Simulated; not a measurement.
# C_S in MgSc2S4 (Fd-3m), charge 0

One charge state (0) of a substitutional impurity in MgSc2S4 (Fd-3m), run in a cell of 56 host atoms with 1 S taken out and 1 C put in.

Calculated with an electronic-structure code; plane-wave PAW DFT, PBEsol; relaxation and single points of a defect supercell.

## Step 1: The structure

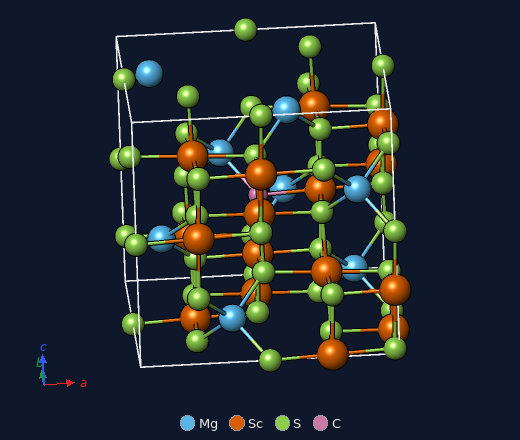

Start, viewed slightly off an axis; magnesium blue, scandium orange, sulfur green, carbon pink. Bonds to atoms that aren't drawn are left out. Some periodic images of atoms are drawn too.

The cell holds 56 atoms: 8 Mg, 16 Sc, 31 S and 1 C. Cell: a = 10.581 Å, b = 10.581 Å, c = 10.581 Å, α = 90.0°, β = 90.0°, γ = 90.0°. It derives from MgSc2S4 (space group Fd-3m). Nearest the centre at fractional (0.383, 0.617, 0.617): C26 at 0.00 Å, Mg6 at 2.44 Å, Sc12 at 2.56 Å, Sc13 at 2.56 Å, Sc18 at 2.56 Å, S55 at 3.50 Å, S41 at 3.50 Å, S40 at 3.50 Å.

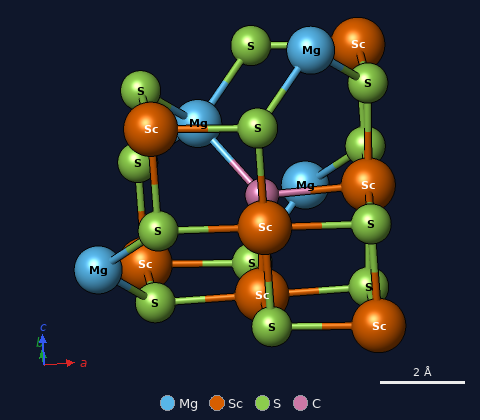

The atoms within 5 Å of the centre.

The host's dielectric constants go in as inputs: 6.61 for the electrons alone, 15.67 with the ions, from a response run on this crystal (DFPT, PBEsol) at that run's own cell.

The cell's shortest repeat is 10.6 Å.

## Step 2: Relaxing the atoms, PBEsol

Each atom starts 0.05 Å or so off its site in a random direction: a symmetric start keeps its symmetry, and would miss off-centre moves and Jahn–Teller distortions. Forces are taken at one point at (¼, ¼, ¼).

A first try with fixed occupations did not converge (60 cycles in all, 33 s). This run has a Fermi–Dirac width of 0.01 eV.

Contents of q0.relax_smeared/input.yaml:

```yaml
crystal:
  lattice:
    - [10.58071308, 0.0, 0.0]
    - [0.0, 10.58071308, 0.0]
    - [0.0, 0.0, 10.58071308]
  atoms:
    - { symbol: Mg, position: [0.0, 0.0, 0.0] }
    - { symbol: Mg, position: [0.0, 0.5, 0.5] }
    - { symbol: Mg, position: [0.5, 0.0, 0.5] }
    - { symbol: Mg, position: [0.5, 0.5, 0.0] }
    - { symbol: Mg, position: [0.25, 0.25, 0.25] }
    - { symbol: Mg, position: [0.25, 0.75, 0.75] }
    - { symbol: Mg, position: [0.75, 0.25, 0.75] }
    - { symbol: Mg, position: [0.75, 0.75, 0.25] }
    - { symbol: Sc, position: [0.125, 0.125, 0.625] }
    - { symbol: Sc, position: [0.125, 0.625, 0.125] }
    - { symbol: Sc, position: [0.625, 0.125, 0.125] }
    - { symbol: Sc, position: [0.625, 0.625, 0.625] }
    - { symbol: Sc, position: [0.375, 0.375, 0.625] }
    - { symbol: Sc, position: [0.375, 0.875, 0.125] }
    - { symbol: Sc, position: [0.875, 0.375, 0.125] }
    - { symbol: Sc, position: [0.875, 0.875, 0.625] }
    - { symbol: Sc, position: [0.375, 0.125, 0.875] }
    - { symbol: Sc, position: [0.375, 0.625, 0.375] }
    - { symbol: Sc, position: [0.875, 0.125, 0.375] }
    - { symbol: Sc, position: [0.875, 0.625, 0.875] }
    - { symbol: Sc, position: [0.125, 0.375, 0.875] }
    - { symbol: Sc, position: [0.125, 0.875, 0.375] }
    - { symbol: Sc, position: [0.625, 0.375, 0.375] }
    - { symbol: Sc, position: [0.625, 0.875, 0.875] }
    - { symbol: S, position: [0.38308278, 0.11691722, 0.11691722] }
    - { symbol: C, position: [0.38308278, 0.61691722, 0.61691722] }
    - { symbol: S, position: [0.88308278, 0.11691722, 0.61691722] }
    - { symbol: S, position: [0.88308278, 0.61691722, 0.11691722] }
    - { symbol: S, position: [0.36691722, 0.36691722, 0.86691722] }
    - { symbol: S, position: [0.36691722, 0.86691722, 0.36691722] }
    - { symbol: S, position: [0.86691722, 0.36691722, 0.36691722] }
    - { symbol: S, position: [0.86691722, 0.86691722, 0.86691722] }
    - { symbol: S, position: [0.36691722, 0.13308278, 0.63308278] }
    - { symbol: S, position: [0.36691722, 0.63308278, 0.13308278] }
    - { symbol: S, position: [0.86691722, 0.13308278, 0.13308278] }
    - { symbol: S, position: [0.86691722, 0.63308278, 0.63308278] }
    - { symbol: S, position: [0.11691722, 0.11691722, 0.38308278] }
    - { symbol: S, position: [0.11691722, 0.61691722, 0.88308278] }
    - { symbol: S, position: [0.61691722, 0.11691722, 0.88308278] }
    - { symbol: S, position: [0.61691722, 0.61691722, 0.38308278] }
    - { symbol: S, position: [0.38308278, 0.38308278, 0.38308278] }
    - { symbol: S, position: [0.38308278, 0.88308278, 0.88308278] }
    - { symbol: S, position: [0.88308278, 0.38308278, 0.88308278] }
    - { symbol: S, position: [0.88308278, 0.88308278, 0.38308278] }
    - { symbol: S, position: [0.13308278, 0.36691722, 0.63308278] }
    - { symbol: S, position: [0.13308278, 0.86691722, 0.13308278] }
    - { symbol: S, position: [0.63308278, 0.36691722, 0.13308278] }
    - { symbol: S, position: [0.63308278, 0.86691722, 0.63308278] }
    - { symbol: S, position: [0.13308278, 0.13308278, 0.86691722] }
    - { symbol: S, position: [0.13308278, 0.63308278, 0.36691722] }
    - { symbol: S, position: [0.63308278, 0.13308278, 0.36691722] }
    - { symbol: S, position: [0.63308278, 0.63308278, 0.86691722] }
    - { symbol: S, position: [0.11691722, 0.38308278, 0.11691722] }
    - { symbol: S, position: [0.11691722, 0.88308278, 0.61691722] }
    - { symbol: S, position: [0.61691722, 0.38308278, 0.61691722] }
    - { symbol: S, position: [0.61691722, 0.88308278, 0.11691722] }
  host:
    repeats: [1, 1, 1]
    atoms:
      - { symbol: Mg, position: [0.0, 0.0, 0.0] }
      - { symbol: Mg, position: [0.0, 0.5, 0.5] }
      # ... 54 more atoms of the perfect host
basis:
  ecutwfc: 420
  xc_grid: 2
hamiltonian:
  xc: pbesol
kpoints:
  mp_grid: { grid: [1, 1, 1], shift: [0.25, 0.25, 0.25] }
scf:
  occupations: { method: fermi_dirac, width: 0.01 }
  max_iter: 60
output:
  forces: true
  charged_corrections:
    epsilon: 6.61
    static_epsilon: 15.67
    defect_position: [0.383083, 0.616917, 0.616917]
relax:
  f_tol: 0.02
  max_steps: 80
  random_displacement: { amplitude: 0.05, seed: 5923 }
checkpoint:
  write: "../q0.relax_smeared.run"
  compress: false
  write_wavefunctions: true
  write_every: 100000
```

Command:

```sh
$ dft run input.yaml --threads 4 --pin off --max-ram 7536MiB --backend cpu --events-out ev --progress --plain --runs-dir out
```

Numbers of over 12 decimals in the logs are rounded to 6 here.

The program printed:

```text
[... repeated set-up lines and file paths are left out, and long positions are rounded to six places ...]
Engine: dft, x86_64-unknown-linux-gnu
Pseudopotentials: kind: paw
Pseudopotential: Mg, paw, valence charge 10, recommended cutoff 420 eV (normal), Mg.paw
Pseudopotential: Sc, paw, valence charge 11, recommended cutoff 420 eV (normal), Sc.paw
Pseudopotential: S, paw, valence charge 6, recommended cutoff 420 eV (normal), S.paw
Pseudopotential: C, paw, valence charge 4, recommended cutoff 420 eV (normal), C.paw
Functional definition: PBEsol
  exchange = pbesol_x
  correlation = pbesol_c
Crystal: 56 atoms, lattice volume = 1184.527 Å³
Basis set: ecut = 420 eV, 23031 PW (Γ), exchange–correlation on 144×144×144 points (8 copies of the dense FFT grid, shifted against one another)
Bands: 279, of which v1, the nominal top of the filled ones, is band 223 counted from 1 (222 counted from 0)
Symmetry: 1 space group operations
k-points: 1
Non-local potential: Mg, projectors of the file, l = 0: 3, l = 1: 2, l = 2: 1
Non-local potential: Sc, projectors of the file, l = 0: 3, l = 1: 2, l = 2: 3, l = 3: 1
Non-local potential: S, projectors of the file, l = 0: 2, l = 1: 2, l = 2: 2
Non-local potential: C, projectors of the file, l = 0: 2, l = 1: 2, l = 2: 1
PAW form: soft (Blöchl's): semilocal exchange-correlation on the pseudo side does not see the compensation charge
PAW frozen core: Mg, regenerated for the run's functional, and the local potential with it (the file was generated under x = pbe(κ = 0.804, μ = 0.219515), c = pbe(β = 0.066725))
PAW frozen core: Sc, regenerated for the run's functional, and the local potential with it (the file was generated under x = pbe(κ = 0.804, μ = 0.219515), c = pbe(β = 0.066725))
PAW frozen core: S, regenerated for the run's functional, and the local potential with it (the file was generated under x = pbe(κ = 0.804, μ = 0.219515), c = pbe(β = 0.066725))
PAW frozen core: C, regenerated for the run's functional, and the local potential with it (the file was generated under x = pbe(κ = 0.804, μ = 0.219515), c = pbe(β = 0.066725))
PAW one-centre angular grid: Mg, 110 points (default); XC on 64 Gauss nodes
PAW one-centre angular grid: Sc, 590 points (default); XC on 64 Gauss nodes
PAW one-centre angular grid: S, 110 points (default); XC on 64 Gauss nodes
PAW one-centre angular grid: C, 110 points (default); XC on 64 Gauss nodes
Initial density: superposition of atomic densities (neutral atoms: chi_scale 0, normalization atom), corrected by the library's trained network
Initial wavefunctions: pseudopotential atomic-orbital guess
Functional: x = pbesol(κ = 0.804, μ = 0.123457), c = pbesol(β = 0.046)
SCF iter   1: F=—  HF=-76850.898401 eV  |F-HF|=—  |Δ(HF+E_count)|=         —  Δρ=1.02e-2  dr2=1.21e0  ethr=1.77e-3  ⟨swp⟩=6.0  Hψ=1125  notcnv=0  defer=7
preconditioner: auto → LDOS  [insulator: Δε(μ)=0.063 eV  Ē_g=7.438 eV  σ=0.010 eV  W_gap=0.92  n_scr=250 (ndim 8)  ℏωp=17.2 eV  f_vac=0.022  D(μ)=15.71/eV (n_scr^D=80)  ε∞_Penn≈6.3  β→1.0]
SCF iter   2: F=—  HF=-76851.386383 eV  |F-HF|=—  |Δ(HF+E_count)|=   4.88e-1  Δρ=1.87e-2  dr2=3.25e0  ethr=2.72e-4  ⟨swp⟩=3.0  Hψ=460  notcnv=0  defer=49  recentre
SCF iter   3: F=—  HF=-76850.770026 eV  |F-HF|=—  |Δ(HF+E_count)|=   6.16e-1  Δρ=1.09e-2  dr2=9.22e-1  ethr=2.72e-4  ⟨swp⟩=3.0  Hψ=363  notcnv=0  defer=49
SCF iter   4: F=—  HF=-76850.736955 eV  |F-HF|=—  |Δ(HF+E_count)|=   3.31e-2  Δρ=7.17e-3  dr2=4.51e-1  ethr=2.07e-4  ⟨swp⟩=2.0  Hψ=418  notcnv=0  defer=49
SCF iter   5: F=—  HF=-76850.716863 eV  |F-HF|=—  |Δ(HF+E_count)|=   2.01e-2  Δρ=3.54e-3  dr2=9.76e-2  ethr=1.01e-4  ⟨swp⟩=2.0  Hψ=333  notcnv=0  defer=49
SCF iter   6: F=—  HF=-76850.715145 eV  |F-HF|=—  |Δ(HF+E_count)|=   1.72e-3  Δρ=2.13e-3  dr2=3.58e-2  ethr=2.19e-5  ⟨swp⟩=1.0  Hψ=321  notcnv=0  defer=49
SCF iter   7: F=—  HF=-76850.714167 eV  |F-HF|=—  |Δ(HF+E_count)|=   9.78e-4  Δρ=3.95e-4  dr2=1.35e-3  ethr=8.03e-6  ⟨swp⟩=1.0  Hψ=230  notcnv=0  defer=49
SCF iter   8: F=—  HF=-76850.714877 eV  |F-HF|=—  |Δ(HF+E_count)|=   7.10e-4  Δρ=4.03e-4  dr2=1.26e-3  ethr=3.03e-7  ⟨swp⟩=2.0  Hψ=327  notcnv=0  defer=49
SCF iter   9: F=—  HF=-76850.714897 eV  |F-HF|=—  |Δ(HF+E_count)|=   1.95e-5  Δρ=2.84e-4  dr2=6.48e-4  ethr=2.82e-7  ⟨swp⟩=1.0  Hψ=230  notcnv=0  defer=49
SCF iter  10: F=—  HF=-76850.714908 eV  |F-HF|=—  |Δ(HF+E_count)|=   1.09e-5  Δρ=8.51e-5  dr2=6.05e-5  ethr=1.45e-7  ⟨swp⟩=1.0  Hψ=230  notcnv=0  defer=49
SCF iter  11: F=-76850.714915 eV  HF=-76850.714915 eV  |F-HF|=6.02e-7  |Δ(HF+E_count)|=   7.70e-6  Δρ=1.74e-5  dr2=3.37e-6  ethr=2.24e-9  ⟨swp⟩=2.0  Hψ=893  notcnv=0
SCF 1 converged in 11 iterations: F = -76850.714915 eV  dr2 = 3.37e-6
  greatest PAW one-centre occupation: 1.000 electrons in one spin orbital (limit 2), on the Mg atom at site 0 (counted from 0), in its partial waves of l = 0
relax step   1: F+E_penalty+E_count = -76850.71491475 eV  Δ(F+E_penalty+E_count) = +0.000e0 eV  max|allowed force component| = 1.420e0 eV/Å  Δτ_max = 0.0000 Å  (11 SCF iters, dr2 threshold 1.00e-5 eV, accepted)
[... the SCF cycles and remarks between the steps are left out from here to the last step ...]
relax step   2: F+E_penalty+E_count = -76851.69673856 eV  Δ(F+E_penalty+E_count) = -9.818e-1 eV  max|allowed force component| = 5.909e-1 eV/Å  Δτ_max = 0.1949 Å  (13 SCF iters, dr2 threshold 1.00e-4 eV, accepted)
relax step   3: F+E_penalty+E_count = -76851.99539644 eV  Δ(F+E_penalty+E_count) = -2.987e-1 eV  max|allowed force component| = 3.554e-1 eV/Å  Δτ_max = 0.1868 Å  (17 SCF iters, dr2 threshold 2.18e-5 eV, accepted)
relax step   4: F+E_penalty+E_count = -76852.01656740 eV  Δ(F+E_penalty+E_count) = -2.117e-2 eV  max|allowed force component| = 2.035e-1 eV/Å  Δτ_max = 0.0273 Å  (18 SCF iters, dr2 threshold 2.19e-5 eV, accepted)
relax step   5: F+E_penalty+E_count = -76852.05109823 eV  Δ(F+E_penalty+E_count) = -3.453e-2 eV  max|allowed force component| = 7.750e-2 eV/Å  Δτ_max = 0.1172 Å  (17 SCF iters, dr2 threshold 1.36e-5 eV, accepted)
relax step   6: F+E_penalty+E_count = -76852.05377291 eV  Δ(F+E_penalty+E_count) = -2.675e-3 eV  max|allowed force component| = 1.213e-2 eV/Å  Δτ_max = 0.0131 Å  (16 SCF iters, dr2 threshold 8.71e-7 eV, accepted)
iter 1 solved again at ethr=1.37e-10 eV; its pass at ethr=3.10e-3 eV (dr2=6.13e-7 eV) is discarded
SCF iter   1: F=—  HF=-76852.054780 eV  |F-HF|=—  |Δ(HF+E_count)|=         —  Δρ=5.48e-6  dr2=6.13e-7  ethr=1.37e-10  ⟨swp⟩=1.0  Hψ=775  notcnv=0  defer=49
SCF iter   2: F=—  HF=-76852.053773 eV  |F-HF|=—  |Δ(HF+E_count)|=   1.01e-3  Δρ=6.37e-6  dr2=5.90e-7  ethr=1.37e-10  ⟨swp⟩=2.0  Hψ=454  notcnv=0  defer=49
SCF iter   3: F=—  HF=-76852.053773 eV  |F-HF|=—  |Δ(HF+E_count)|=   4.23e-9  Δρ=5.65e-6  dr2=4.86e-7  ethr=1.32e-10  ⟨swp⟩=2.0  Hψ=326  notcnv=0  defer=49
SCF iter   4: F=—  HF=-76852.053773 eV  |F-HF|=—  |Δ(HF+E_count)|=   4.19e-9  Δρ=5.30e-6  dr2=4.43e-7  ethr=1.09e-10  ⟨swp⟩=2.0  Hψ=231  notcnv=0  defer=49
SCF iter   5: F=—  HF=-76852.053773 eV  |F-HF|=—  |Δ(HF+E_count)|=   2.00e-8  Δρ=3.89e-6  dr2=2.74e-7  ethr=9.94e-11  ⟨swp⟩=2.0  Hψ=326  notcnv=0  defer=49
SCF iter   6: F=—  HF=-76852.053773 eV  |F-HF|=—  |Δ(HF+E_count)|=   1.63e-8  Δρ=3.24e-6  dr2=1.72e-7  ethr=6.15e-11  ⟨swp⟩=2.0  Hψ=326  notcnv=0  defer=49
SCF iter   7: F=—  HF=-76852.053773 eV  |F-HF|=—  |Δ(HF+E_count)|=  8.44e-10  Δρ=2.33e-6  dr2=1.20e-7  ethr=3.86e-11  ⟨swp⟩=2.0  Hψ=232  notcnv=0  defer=49
SCF iter   8: F=-76852.053773 eV  HF=-76852.053773 eV  |F-HF|=7.34e-8  |Δ(HF+E_count)|=   2.53e-9  Δρ=1.74e-6  dr2=8.52e-8  ethr=2.24e-11  ⟨swp⟩=3.0  Hψ=640  notcnv=0
SCF 7 converged in 8 iterations: F = -76852.053773 eV  dr2 = 8.52e-8
relax step   7: F+E_penalty+E_count = -76852.05377319 eV  Δ(F+E_penalty+E_count) = -2.813e-7 eV  max|allowed force component| = 1.212e-2 eV/Å  Δτ_max = 0.0000 Å  (8 SCF iters, accepted)
NSCF: frozen V_eff on 1 k-points
the band table was solved once a step of the walk had ended and its energy, with any forces and stress, was formed, with the checks that follow a solve (1080 applications of the Hamiltonian). They found nothing against the state; [...]
SCF converged after 8 iterations
Free energy (F): -76852.053773 eV
Harris-Foulkes:  -76852.053773 eV  (|F-HF|=7.34e-8)
Internal energy: -76852.034490 eV  (E = F + TS)
E sigma→0 (E₀):  -76852.044132 eV
Entropy (-TS):   -0.019283 eV (-0.344 meV/atom)
Fermi energy:    5.862564 eV
--- Per-component energies (eV) ---
  E_band       = -5851.065032
  E_kinetic    = 8208.565402
  E_local      = -33515.511245  (includes V_loc(G=0)·N_el)
  E_nonlocal   = 2974.169625
  E_hartree    = 11925.136706
  E_xc         = -4942.248115
  E_vxc        = -5163.993741  (∫ρ·V_xc dr)
  E_paw        = -35351.411226  (= ΣΔE_a)
  E_vpaw       = -2204.571333  (= ΣTr[D̂ρ^β])
  E_aug_tail   = 0.000196  (compensation charges beyond the density's cutoff)
  E_ewald      = -26155.212661
  E_core_change = 4.476828  (= ΣΔE_core)
  E_smearing   = -0.019283  (= −TS)
  E_closure    = 0.000000  (closes the sum)
  Σ components = -76852.053773   (vs F -76852.053773, Δ=0.00e0)
--- Forces (eV/Å), atoms counted from 1 ---
  atom   1  Mg    -0.00079819     0.00359308     0.00445809
  atom   2  Mg     0.01211927    -0.00586449    -0.00803265
  [... 3 atoms left out ...]
  atom   6  Mg    -0.00204616    -0.00083422    -0.00010143
  [... 5 atoms left out ...]
  atom  12  Sc     0.01002076     0.00527292     0.00423460
  atom  13  Sc     0.00612088    -0.00858166     0.00771799
  [... 4 atoms left out ...]
  atom  18  Sc     0.00353089     0.00731887     0.00005016
  [... 7 atoms left out ...]
  atom  26  C     -0.00940558     0.00892328    -0.00351688
  [... 13 atoms left out ...]
  atom  40  S     -0.00902644    -0.00586646    -0.00279966
  atom  41  S      0.00634959     0.00542093     0.00242033
  [... 3 atoms left out ...]
  atom  45  S     -0.00471800     0.00277050    -0.00153555
  [... 4 atoms left out ...]
  atom  50  S     -0.00071555    -0.00290904     0.00775240
  [... 4 atoms left out ...]
  atom  55  S     -0.00429791    -0.00494458    -0.00305840
  [... 1 atom left out ...]
  max |Σ_I F_I| component: 1.08e-4 eV/Å
--- Band table (eV) ---
  k-point 0: bands = ["-68.6186", "-68.6020", "-68.6016", "-68.5591", [... 271 left out ...] "9.9926", "9.9971", "10.0189", "10.0304"]
--- Relaxed structure (7 steps of the walk, 7 accepted, 0 SCFs on fresh bases) ---
  F+E_penalty+E_count = -76852.05377319 eV   max|allowed force component| = 1.212e-2 eV/Å
  atoms:
    - { symbol: Mg, position: [0.002194, -0.000894, -0.001439] }
    - { symbol: Mg, position: [-0.003466, 0.501979, 0.501528] }
    [... 3 atoms left out ...]
    - { symbol: Mg, position: [0.276347, 0.725258, 0.724738] }
    [... 5 atoms left out ...]
    - { symbol: Sc, position: [0.607094, 0.625596, 0.625053] }
    - { symbol: Sc, position: [0.373704, 0.395368, 0.621059] }
    [... 4 atoms left out ...]
    - { symbol: Sc, position: [0.373731, 0.621532, 0.394609] }
    [... 7 atoms left out ...]
    - { symbol: C, position: [0.396306, 0.603235, 0.602717] }
    [... 13 atoms left out ...]
    - { symbol: S, position: [0.615046, 0.617469, 0.382522] }
    - { symbol: S, position: [0.383344, 0.380349, 0.379905] }
    [... 3 atoms left out ...]
    - { symbol: S, position: [0.131206, 0.367370, 0.631888] }
    [... 4 atoms left out ...]
    - { symbol: S, position: [0.131099, 0.632367, 0.366743] }
    [... 4 atoms left out ...]
    - { symbol: S, position: [0.614997, 0.383106, 0.616945] }
    [... 1 atom left out ...]
```

The job ended after 1.7 min (4 threads of Intel Xeon 6975P-C (Granite Rapids), shared host; peak memory 2.1 GiB).

Relaxation path:

| step | energy less that of the first step (eV) | largest force component (eV/Å) |
| --- | --- | --- |
| 1 | 0.0000 | 1.4203 |
| 2 | -0.9818 | 0.5909 |
| 3 | -1.2805 | 0.3554 |
| 4 | -1.3017 | 0.2035 |
| 5 | -1.3362 | 0.0775 |
| 6 | -1.3389 | 0.0121 |
| 7 | -1.3389 | 0.0121 |

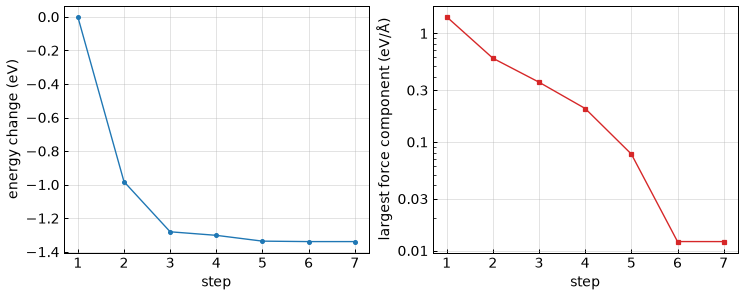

Energy and largest force along the relaxation.

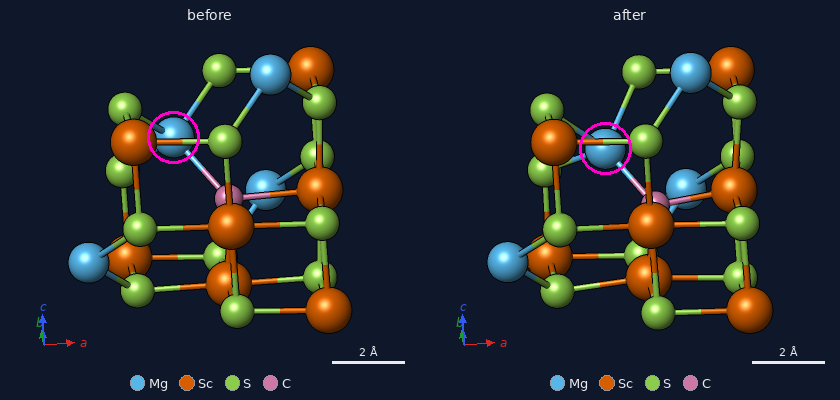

Before and after: the atoms that start within 5 Å of the centre. Mg6, which moves most, is ringed if it is among them.

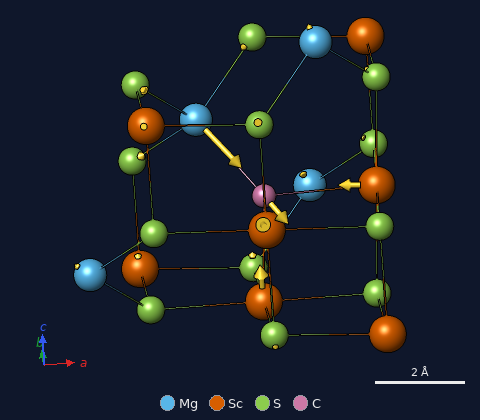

Displacements in the relaxation from the typed sites near the centre, exaggerated, the mean shift taken out; the longest in the cell stands for 0.46 Å.

The atoms that moved most (Å, from the sites as typed, ahead of the random displacement, the mean shift of all atoms taken out):

| atom | dx | dy | dz | length |
| --- | --- | --- | --- | --- |
| Mg6 | 0.277 | -0.260 | -0.260 | 0.461 |
| C26 | 0.138 | -0.143 | -0.143 | 0.245 |
| Sc13 | -0.016 | 0.217 | -0.035 | 0.220 |
| Sc18 | -0.015 | -0.035 | 0.214 | 0.218 |
| Sc12 | -0.191 | 0.008 | 0.008 | 0.192 |
| S33 | 0.013 | 0.101 | -0.009 | 0.102 |
| S34 | 0.012 | -0.009 | 0.099 | 0.100 |
| S36 | -0.084 | -0.007 | -0.008 | 0.084 |

The largest force component ends at 0.0121 eV/Å, within the tolerance of 0.02 eV/Å. The energy fell by 1.34 eV, counted from the randomly displaced start.

Neighbours of C26 at the end:

| atom | distance (Å) |
| --- | --- |
| Sc13 | 2.221 |
| Sc18 | 2.223 |
| Mg6 | 2.224 |
| Sc12 | 2.255 |
| S55 | 3.287 |
| S40 | 3.287 |
| S41 | 3.337 |
| S30 | 3.713 |
| S29 | 3.714 |
| S48 | 3.762 |
| S52 | 3.763 |
| S45 | 3.767 |
| S50 | 3.769 |

(Part 1 of 2 ends here.)

[Logs are printed without paths, hosts, clocks, repeated set-up lines and the standing remarks that a program may print on its own settings, such as how far it seeks lower states.]

[Hosts, paths, dates, database ids (printed as entryN), source tags and the programs' standing remarks are cut or masked in the printed files.]

[A defect's name tells the site on which it was built; relaxed atoms can leave that site.]

[For some hosts the program warned that the k-mesh of the response run may be too coarse for force constants and the static dielectric constant; such warnings are not shown here.]
